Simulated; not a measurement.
# C_N in AlN (P6_3mc): charge-transition levels and formation energies

Aim: at which Fermi levels does C_N in AlN (P6_3mc) change its charge? The model is a cell of 72 host atoms with 1 N taken out and 1 C put in.

Method: place-levels on HSE06 runs: charge-transition levels and formation energies with image-charge correction and potential alignment at the atomic sites; PAW set soft_1.

In doubt: the hybrid run may have settled on a false gap or state (in some of the runs), so the values of those runs are not to be relied on.

**1. The structure**

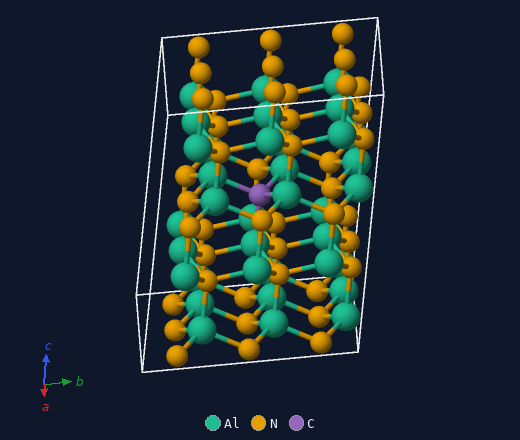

The starting structure, seen slightly off an axis (aluminium teal, nitrogen orange, carbon purple). Some periodic images of atoms are drawn too.

The cell holds 72 atoms: 36 Al, 35 N and 1 C. Its edges and angles: a = 9.341 Å, b = 9.341 Å, c = 9.967 Å, α = 90.0°, β = 90.0°, γ = 120.0°. It derives from AlN (space group P6_3mc). Nearest the centre at fractional (0.556, 0.444, 0.440): C35 at 0.00 Å, Al26 at 1.89 Å, Al58 at 1.89 Å, Al34 at 1.89 Å, Al33 at 1.90 Å, N28 at 3.07 Å, N32 at 3.07 Å, N60 at 3.07 Å.

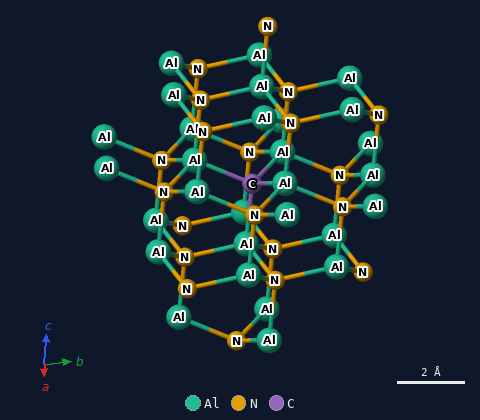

The atoms within 5 Å of the centre.

As a file:

```xyz
72
Lattice="9.3408 0.0000 0.0000 -4.6704 8.0894 0.0000 0.0000 0.0000 9.9674" Properties=species:S:1:pos:R:3 pbc="T T T"
Al    1.5568    0.8988    2.4870
Al    0.0000    1.7976    4.9789
N     1.5568    0.8988    4.3904
N     0.0000    1.7976    1.8986
Al    1.5568    0.8988    7.4707
Al    0.0000    1.7976    9.9625
N     1.5568    0.8988    9.3741
N     0.0000    1.7976    6.8823
Al    0.0000    3.5953    2.4870
Al   -1.5568    4.4941    4.9789
N     0.0000    3.5953    4.3904
N    -1.5568    4.4941    1.8986
Al    0.0000    3.5953    7.4707
Al   -1.5568    4.4941    9.9625
N     0.0000    3.5953    9.3741
N    -1.5568    4.4941    6.8823
Al   -1.5568    6.2917    2.4870
Al   -3.1136    7.1906    4.9789
N    -1.5568    6.2917    4.3904
N    -3.1136    7.1906    1.8986
Al   -1.5568    6.2917    7.4707
Al   -3.1136    7.1906    9.9625
N    -1.5568    6.2917    9.3741
N    -3.1136    7.1906    6.8823
Al    4.6704    0.8988    2.4870
Al    3.1136    1.7976    4.9789
N     4.6704    0.8988    4.3904
N     3.1136    1.7976    1.8986
Al    4.6704    0.8988    7.4707
Al    3.1136    1.7976    9.9625
N     4.6704    0.8988    9.3741
N     3.1136    1.7976    6.8823
Al    3.1136    3.5953    2.4870
Al    1.5568    4.4941    4.9789
C     3.1136    3.5953    4.3904
N     1.5568    4.4941    1.8986
Al    3.1136    3.5953    7.4707
Al    1.5568    4.4941    9.9625
N     3.1136    3.5953    9.3741
N     1.5568    4.4941    6.8823
Al    1.5568    6.2917    2.4870
Al    0.0000    7.1906    4.9789
N     1.5568    6.2917    4.3904
N     0.0000    7.1906    1.8986
Al    1.5568    6.2917    7.4707
Al    0.0000    7.1906    9.9625
N     1.5568    6.2917    9.3741
N     0.0000    7.1906    6.8823
Al    7.7840    0.8988    2.4870
Al    6.2272    1.7976    4.9789
N     7.7840    0.8988    4.3904
N     6.2272    1.7976    1.8986
Al    7.7840    0.8988    7.4707
Al    6.2272    1.7976    9.9625
N     7.7840    0.8988    9.3741
N     6.2272    1.7976    6.8823
Al    6.2272    3.5953    2.4870
Al    4.6704    4.4941    4.9789
N     6.2272    3.5953    4.3904
N     4.6704    4.4941    1.8986
Al    6.2272    3.5953    7.4707
Al    4.6704    4.4941    9.9625
N     6.2272    3.5953    9.3741
N     4.6704    4.4941    6.8823
Al    4.6704    6.2917    2.4870
Al    3.1136    7.1906    4.9789
N     4.6704    6.2917    4.3904
N     3.1136    7.1906    1.8986
Al    4.6704    6.2917    7.4707
Al    3.1136    7.1906    9.9625
N     4.6704    6.2917    9.3741
N     3.1136    7.1906    6.8823
```

Screening for the image-charge correction: ε∞ = (4.49, 4.49, 4.72), ε0 = (8.15, 8.15, 9.65), computed on the host (DFPT, PBEsol, on the r2SCAN cell), and a cell off the functional's own equilibrium shifts the ionic part.

The cell's shortest repeat is 9.3 Å.

**2. What was run first**

Levels follow from differences of total energies between charge states, each relaxed by itself.

Each atom starts 0.04 Å or so off its site in a random direction: a symmetric start keeps its symmetry, and would miss off-centre moves and Jahn–Teller distortions. Forces are taken at one point at (¼, ¼, ¼). The cell holds 1 electron more than the neutral one, with a uniform background that keeps it neutral on the whole.

One state's input; the others differ in charge, spin, start and seed, and in occupations where the table says so.

qm1.relax/input.yaml reads:

```yaml
crystal:
  lattice:
    - [3.11360731, 3.0e-08, 0.0]
    - [-1.55680368, 2.69646302, 0.0]
    - [0.0, 0.0, 4.98367666]
  atoms:
    - { symbol: Al, position: [0.666667, 0.333333, 0.499034] }
    - { symbol: Al, position: [0.333333, 0.666667, 0.999034] }
    - { symbol: "N", position: [0.666667, 0.333333, 0.880966] }
    - { symbol: "N", position: [0.333333, 0.666667, 0.380966] }
  supercell: [3, 3, 2]
  defects: [{ substitution: { at: 34, symbol: C } }]
total_charge: -1
basis:
  ecutwfc: 420
  xc_grid: 2
hamiltonian:
  xc: pbesol
  pseudopotentials: { kind: paw, paw: { folder: soft_1 }, xc_functional: pbe }
kpoints:
  mp_grid: { grid: [1, 1, 1], shift: [0.25, 0.25, 0.25] }
scf:
  occupations: { method: fixed }
  max_iter: 60
output:
  forces: true
  charged_corrections:
    epsilon: [4.49, 4.49, 4.72]
    static_epsilon: [8.15, 8.15, 9.65]
    defect_position: [0.555556, 0.444444, 0.440482]
relax:
  f_tol: 0.02
  max_steps: 60
  random_displacement: { amplitude: 0.04, seed: 2830 }
checkpoint:
  write: "../qm1.relax.run"
  compress: false
  write_wavefunctions: true
  write_every: 100000
```

Started as:

```bash
dft run input.yaml --threads 8 --pin off --max-ram 18841MiB --backend cpu --events-out ev --progress --plain --runs-dir out
```

Exact exchange opens the gap and lessens the self-interaction that spreads bound carriers; this run is a single point, since a relaxation would cost many times more.

The run of this state that the levels use, under HSE06:

qm1.hyb/input.yaml reads:

```yaml
crystal:
  checkpoint: "../qm1.relax.run"
  host: checkpoint
total_charge: -1
basis:
  ecutwfc: 420
  xc_grid: 2
hamiltonian:
  xc: hse06
  pseudopotentials: { kind: paw, paw: { folder: soft_1 } }
kpoints:
  mp_grid: { grid: [1, 1, 1] }
scf:
  occupations: { method: fixed }
  max_iter: 60
output:
  forces: true
  charged_corrections:
    epsilon: [4.49, 4.49, 4.72]
    static_epsilon: [8.15, 8.15, 9.65]
    defect_position: [0.555556, 0.444444, 0.440482]
  eigenvalues: true
  eigenstates: { localisation: true }
  populations: true
checkpoint:
  read: "../qm1.relax.run"
  write: "../qm1.hyb.run"
  compress: false
  write_wavefunctions: false
  write_every: 100000
```

Relaxations under PBEsol at one point at (¼, ¼, ¼); times on 8 threads of Arm Neoverse V2, shared host:

| charge | moment (μB) | occupations | outcome | steps | largest displacement against the far atoms (Å) | time |
| --- | --- | --- | --- | --- | --- | --- |
| −1 | 0 | fixed | converged | 5 | 0.07 | 15 s |
| 0 | 1 | fixed | converged | 7 | 0.08 | 47 s |

Single points under HSE06 at the zone centre alone; times on 8 threads of Arm Neoverse V2, shared host:

| charge | moment (μB) | occupations | outcome | time |
| --- | --- | --- | --- | --- |
| −1 | 0 | fixed | converged | 30 s |
| 0 | 1 | fixed | converged | 97 s |

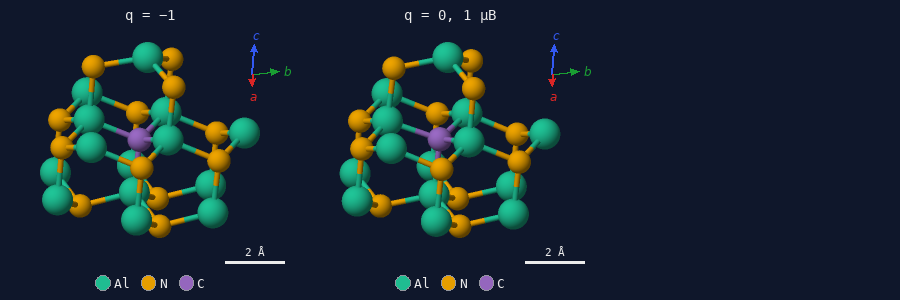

The structures near the centre after relaxation with PBEsol, by charge.

Distances (Å) from C35 to the nearest atoms after relaxation with PBEsol:

| charge | moment (μB) | 1. | 2. | 3. | 4. | 5. | 6. |
| --- | --- | --- | --- | --- | --- | --- | --- |
| −1 | 0 | Al 1.89 | Al 1.89 | Al 1.89 | Al 1.91 | Al 2.99 | N 3.09 |
| 0 | 1 | Al 1.92 | Al 1.93 | Al 1.93 | Al 2.02 | Al 2.97 | N 3.02 |

**3. Levels against the band edges, PBEsol, the zone centre alone**

PBEsol on the same structure is run to see how far the result rests on the functional, though not on the errors that semilocal functionals share.

qm1.gamma/input.yaml reads:

```yaml
crystal:
  checkpoint: "../qm1.relax.run"
  host: checkpoint
total_charge: -1
basis:
  ecutwfc: 420
  xc_grid: 2
hamiltonian:
  xc: pbesol
  pseudopotentials: { kind: paw, paw: { folder: soft_1 }, xc_functional: pbe }
kpoints:
  mp_grid: { grid: [1, 1, 1] }
scf:
  occupations: { method: fixed }
  max_iter: 60
output:
  forces: true
  charged_corrections:
    epsilon: [4.49, 4.49, 4.72]
    static_epsilon: [8.15, 8.15, 9.65]
    defect_position: [0.555556, 0.444444, 0.440482]
  eigenvalues: true
checkpoint:
  read: "../qm1.relax.run"
  write: "../qm1.gamma.run"
  compress: false
  write_wavefunctions: false
  write_every: 100000
```

The job ended after 2.7 s (8 threads of Arm Neoverse V2, shared host; peak memory 0.86 GiB).

levels.gamma.yaml reads:

```yaml
host:
  run: host.gamma.run
states: [qm1.gamma.run, q0_M1.gamma.run]
geometry_from:
  qm1.gamma.run: qm1.relax.run
  q0_M1.gamma.run: q0_M1.relax.run
  host.gamma.run: host.relax.run
chemical_potentials:
  "N":
    energy: -378.476431
    dataset: "<sha256 of the dataset>"
  C:
    energy: -246.668769
    dataset: "<sha256 of the dataset>"
```

Started as:

```bash
dft place-levels levels.gamma.yaml -- --threads 8 --pin off --max-ram 18841MiB
```

Numbers of over 12 decimals in the logs are rounded to 6 here.

The log of the run:

```text
(0/-1) 0.904 eV above the valence edge, 3.175 eV under the conduction edge
formation energy of charge 0: +5.145 eV with the Fermi level at the valence edge
formation energy of charge -1: +6.048 eV with the Fermi level at the valence edge
  edges by pbesol, gap 4.079 eV; the host is sampled to repeats of 9.34 Å
[... the lines on each state left out ...]
```

Wall time 0.13 s (8 threads).

Under PBEsol the gap is 4.08 eV, (0/−1) 0.90 eV.

**4. Levels against the band edges, PBEsol, one point at (¼, ¼, ¼)**

The energy is taken again at one point at (¼, ¼, ¼), on the same structure.

qm1.quarter/input.yaml, as its differences from qm1.gamma/input.yaml of step 3:

```diff
@@ -11,3 +11,3 @@
 kpoints:
-  mp_grid: { grid: [1, 1, 1] }
+  mp_grid: { grid: [1, 1, 1], shift: [0.25, 0.25, 0.25] }
 scf:
@@ -22,5 +22,7 @@
   eigenvalues: true
+  eigenstates: { localisation: true }
+  populations: true
 checkpoint:
   read: "../qm1.relax.run"
-  write: "../qm1.gamma.run"
+  write: "../qm1.quarter.run"
   compress: false
```

The job ended after 3.5 s (8 threads; peak memory 1.2 GiB).

levels.quarter.yaml reads:

```yaml
host:
  run: host.quarter.run
states: [qm1.quarter.run, q0_M1.quarter.run]
geometry_from:
  qm1.quarter.run: qm1.relax.run
  q0_M1.quarter.run: q0_M1.relax.run
  host.quarter.run: host.relax.run
chemical_potentials:
  "N":
    energy: -378.476431
    dataset: "<sha256 of the dataset>"
  C:
    energy: -246.668769
    dataset: "<sha256 of the dataset>"
```

Started as:

```bash
dft place-levels levels.quarter.yaml -- --threads 8 --pin off --max-ram 18841MiB
```

The log of the run:

```text
(0/-1) 0.902 eV above the valence edge, 3.206 eV under the conduction edge
formation energy of charge 0: +5.087 eV with the Fermi level at the valence edge
formation energy of charge -1: +5.989 eV with the Fermi level at the valence edge
  edges by pbesol, gap 4.109 eV; the host is sampled to repeats of 13.66 Å
[... the lines on each state left out ...]
```

Wall time 0.13 s (8 threads).

Under PBEsol the gap is 4.11 eV, (0/−1) 0.90 eV; the stage before (PBEsol, at other k-points) gave a gap of 4.08 eV and levels within 0.00 eV of these.

**5. place-levels, PBEsol, a 2×2×2 shifted mesh**

The energy is taken again at a 2×2×2 shifted mesh, on the same structure.

qm1.mesh/input.yaml, as its differences from qm1.quarter/input.yaml of step 4:

```diff
@@ -11,3 +11,3 @@
 kpoints:
-  mp_grid: { grid: [1, 1, 1], shift: [0.25, 0.25, 0.25] }
+  mp_grid: { grid: [2, 2, 2], shift: [0.5, 0.5, 0.5] }
 scf:
@@ -22,7 +22,5 @@
   eigenvalues: true
-  eigenstates: { localisation: true }
-  populations: true
 checkpoint:
   read: "../qm1.relax.run"
-  write: "../qm1.quarter.run"
+  write: "../qm1.mesh.run"
   compress: false
```

Run time: 17 s. Hardware: 8 threads; peak memory 3.1 GiB; 2.2 min of CPU time.

levels.mesh.yaml reads:

```yaml
host:
  run: host.mesh.run
states: [qm1.mesh.run, q0_M1.mesh.run]
geometry_from:
  qm1.mesh.run: qm1.relax.run
  q0_M1.mesh.run: q0_M1.relax.run
  host.mesh.run: host.relax.run
chemical_potentials:
  "N":
    energy: -378.476431
    dataset: "<sha256 of the dataset>"
  C:
    energy: -246.668769
    dataset: "<sha256 of the dataset>"
```

Started as:

```bash
dft place-levels levels.mesh.yaml -- --threads 8 --pin off --max-ram 18841MiB
```

The log of the run:

```text
(0/-1) 0.892 eV above the valence edge, 3.210 eV under the conduction edge
formation energy of charge 0: +5.112 eV with the Fermi level at the valence edge
formation energy of charge -1: +6.004 eV with the Fermi level at the valence edge
  edges by pbesol, gap 4.101 eV; the host is sampled to repeats of 18.68 Å
[... the lines on each state left out ...]
```

Elapsed: 0.13 s, on 8 threads.

Under PBEsol the gap is 4.10 eV, (0/−1) 0.89 eV; the stage before (PBEsol, at other k-points) gave a gap of 4.11 eV and levels within 0.01 eV of these.

**6. place-levels, HSE06**

A charged cell interacts with its images and the background, and its potential has another zero than the host's. place-levels removes the first by a point-charge model, screened by the static dielectric constant since the ions have relaxed around the charge, and the second by comparing potentials at atoms far from the defect.

The host is a run of the defect-free crystal in the same cutoffs, grids and k-points, so that basis and sampling errors cancel in part in the differences. The host is run in a cell of 36 atoms on a matching mesh. Its band edges are searched through the zone by a band path, so the gap is smaller than, or equal to, that on the mesh. Chemical potentials are energies per atom of N (N2 molecule) and C (diamond), run with the same functional and cutoff. Carbon is taken as diamond, which semilocal functionals can put about 0.1 eV an atom over graphite.

levels.hyb.yaml reads:

```yaml
host:
  run: host.hyb.run
states: [qm1.hyb.run, q0_M1.hyb.run]
geometry_from:
  qm1.hyb.run: qm1.relax.run
  q0_M1.hyb.run: q0_M1.relax.run
  host.hyb.run: host.relax.run
chemical_potentials:
  "N":
    energy: -383.845817
    dataset: "<sha256 of the dataset>"
  C:
    energy: -250.883537
    dataset: "<sha256 of the dataset>"
```

Started as:

```bash
dft place-levels levels.hyb.yaml -- --threads 8 --pin off --max-ram 18841MiB
```

The log of the run:

```text
(0/-1) 1.650 eV above the valence edge, 3.901 eV under the conduction edge
formation energy of charge 0: +5.094 eV with the Fermi level at the valence edge
formation energy of charge -1: +6.744 eV with the Fermi level at the valence edge
  edges by hse06, gap 5.551 eV; the host is sampled to repeats of 9.34 Å
  the defect's cells are sampled to repeats of 9.34 Å, like sampling
  charge 0: +0.000 eV for its dipole among its images, +0.000 omitted
  charge -1: -33140.8907 eV with its correction of +0.260 eV, at epsilon [8.15, 8.15, 9.65], aligned at sites: +0.0024 eV, mean over 33 atomic sites at or beyond 4.67 Å from the host's site at [0.5553, 0.4447, 0.4404] by the defect at [0.5556, 0.4444, [...]
  of the host: (host) hybrid's levels can ripple along a path where its exchange mesh is coarse, and an extremum then takes the crest, of which none of its warnings tells: converge the edges in the exchange mesh (kpoints.mp_grid)
  of states[1] (q0_M1.hyb.run): its energy less the host's errs by more the larger the cell: their exchange is not summed between the same points (point_sum); [...]
  of states[0] (qm1.hyb.run): its energy less the host's errs by more the larger the cell: their exchange is not summed between the same points (point_sum); [...]
```

The job ended after 0.14 s (8 threads).

Under HSE06 the gap is 5.55 eV, (0/−1) 1.65 eV; the stage before (PBEsol, at other k-points) gave a gap of 4.10 eV and levels within 0.76 eV of these.

Levels between the charges placed, in eV above the valence top:

|  | gap (eV) | (0/−1) |
| --- | --- | --- |
| HSE06 | 5.55 | 1.65 |

Corrections by state:

| charge | moment (μB) | image terms and alignment (eV) | band filling (eV) | ε used | over the lowest of its charge, as the program ranks them, band filling apart (eV) |
| --- | --- | --- | --- | --- | --- |
| 0 | 1.0 | 0.000 | - | - | 0.000 |
| −1 | 0.0 | 0.260 | - | principal values (8.15, 8.15, 9.65) | 0.000 |

From the program's caveats on the states, each cut to its opening words:

- charge 0 (1 μB), −1: its energy less the host's errs by more the larger the cell: their exchange is not summed between the same points
- charge 0 (1 μB), −1: its only k-point is the zone centre, where a defect's energies can be off by tenths of an eV or more
- charge 0 (1 μB): flagged: stability check not made
- charge −1: how wide its charge is, is not read beside other atoms or cores, and a band state would take no correction

Chemical potentials of the elements' reference phases, run alike. Formation energy by charge state (elemental references; gap 5.55 eV):

| charge | at valence top (eV) | at conduction bottom (eV) | correction included (eV) |
| --- | --- | --- | --- |
| 0 | 5.09 | 5.09 | 0.00 |
| −1 | 6.74 | 1.19 | 0.26 |

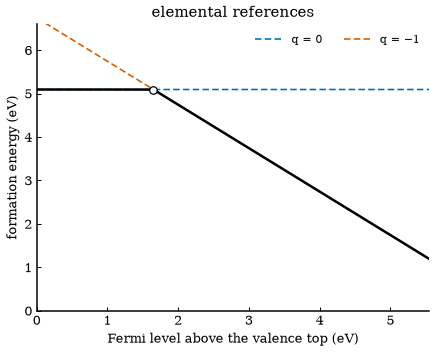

Formation energy against Fermi level; the thick line follows the lowest charge state and circles mark the transition levels.

**7. Placing the levels, HSE06**

The energy is taken again at one point at (¼, ¼, ¼), on the same structure.

qm1.hybq/input.yaml reads:

```yaml
crystal:
  checkpoint: "../qm1.relax.run"
  host: checkpoint
total_charge: -1
basis:
  ecutwfc: 420
  xc_grid: 2
hamiltonian:
  xc: hse06
  pseudopotentials: { kind: paw, paw: { folder: soft_1 } }
kpoints:
  mp_grid: { grid: [1, 1, 1], shift: [0.25, 0.25, 0.25] }
scf:
  occupations: { method: fixed }
  max_iter: 60
output:
  forces: true
  charged_corrections:
    epsilon: [4.49, 4.49, 4.72]
    static_epsilon: [8.15, 8.15, 9.65]
    defect_position: [0.555556, 0.444444, 0.440482]
  eigenvalues: true
checkpoint:
  read: "../qm1.relax.run"
  write: "../qm1.hybq.run"
  compress: false
  write_wavefunctions: false
  write_every: 100000
```

Elapsed: 60 s, on 8 threads; peak memory 2.1 GiB.

levels.hybq.yaml reads:

```yaml
host:
  run: host.hybq.run
  levels_from: { run: edges.hybq.run }
states: [qm1.hybq.run, q0_M1.hybq.run]
geometry_from:
  qm1.hybq.run: qm1.relax.run
  q0_M1.hybq.run: q0_M1.relax.run
  host.hybq.run: host.relax.run
chemical_potentials:
  "N":
    energy: -383.845817
    dataset: "<sha256 of the dataset>"
  C:
    energy: -250.883537
    dataset: "<sha256 of the dataset>"
```

Started as:

```bash
dft place-levels levels.hybq.yaml -- --threads 8 --pin off --max-ram 18841MiB
```

The log of the run:

```text
Error: host: (host) mesh that the exchange of the run that gives the edges (the host's, or that of levels_from where one is named) is summed over does not fold onto the defect's, so that its edges are of another exchange supercell than the defect's energies [...]
```

Elapsed: 0.12 s, on 8 threads.

The input was rejected at the start.

The program's message: “Error: host: (host) mesh that the exchange of the run that gives the edges (the host's, or that of levels_from where one is named) is summed over does not fold onto the defect's, so that its edges are …”

**8. Cost and result**

Levels between neighbouring charges, in eV above each run's own valence top:

|  | gap (eV) | (0/−1) | CPU time a state at this stage (restarts are quicker than cold starts) |
| --- | --- | --- | --- |
| PBEsol, zone centre alone | 4.08 | 0.90 | 29 s |
| PBEsol, (¼, ¼, ¼) | 4.11 | 0.90 | 46 s |
| PBEsol, 2×2×2 shifted mesh | 4.10 | 0.89 | 3.4 min |
| HSE06 on PBEsol structures, zone centre alone | 5.55 | 1.65 | 7.5 min |

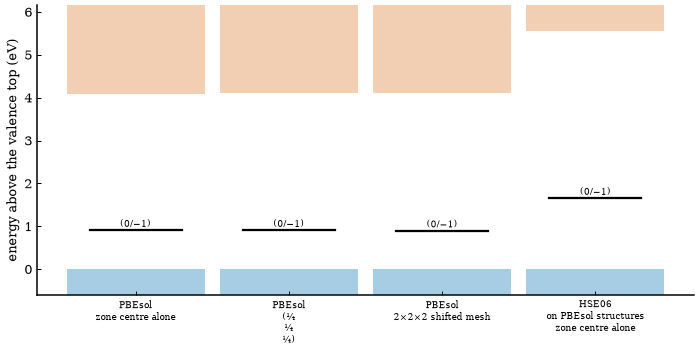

Levels between stable charges at each rung, each against its own band edges (shaded).

**9. What came out**

| Quantity | Value |
| --- | --- |
| gap of the host | 5.55 eV (HSE06) |
| level (0/minus 1) | 1.65 eV above the valence top |
| lowest of the charges placed, just above the valence top (0.02 eV) | 0 |
| lowest of the charges placed, just below the conduction bottom (0.02 eV) | −1 |
| lowest formation energy at mid-gap of the charges run, elemental references | 3.97 eV |

Of the charges placed (−1 and 0), the lowest changes at 1.65 eV (0/−1) above the valence top, in a gap of 5.55 eV. Charges above 0 and below −1 were not placed, so these runs say nothing of levels that involve them. States placed: 0 at 1 μB; −1 at 0 μB. Other spin states or structures, where not listed, weren't placed. C is taken at its element; compounds, which aren't counted here, bound the chemical potentials and would shift these formation energies. Levels were also placed, and are left out here, under HSE06 at 1x1x1 shifted 0.25 0.25 0.25, since its band edges were read on a mesh that can miss them. At these k-points the host's energy lies 0.048 eV an atom over its dense-mesh value, so formation energies, which change the electron count of bands, can be off by tenths of an eV. Limits: sampling at the zone centre alone can move energies of charged and open-shell states by tenths of an eV or more in cells of this size; where a gas molecule sets a chemical potential or the host's formation energy, its binding is uncorrected; the structures are those of PBEsol; force components of up to 0.50 eV/Å remain in a run at the final settings.

[Logs are printed without paths, hosts, clocks, repeated set-up lines and the standing remarks that a program may print on its own settings, such as how far it seeks lower states.]

[Hosts, paths, dates, database ids (printed as entryN), source tags and the programs' standing remarks are cut or masked in the printed files.]

[Where a table of states has a column of steps, it counts the stored structures, which are thinned; the runs took as many ionic steps or more.]

[A defect's name tells the site on which it was built; relaxed atoms can leave that site.]

[For some hosts the program warned that the k-mesh of the response run may be too coarse for force constants and the static dielectric constant; such warnings are not shown here.]
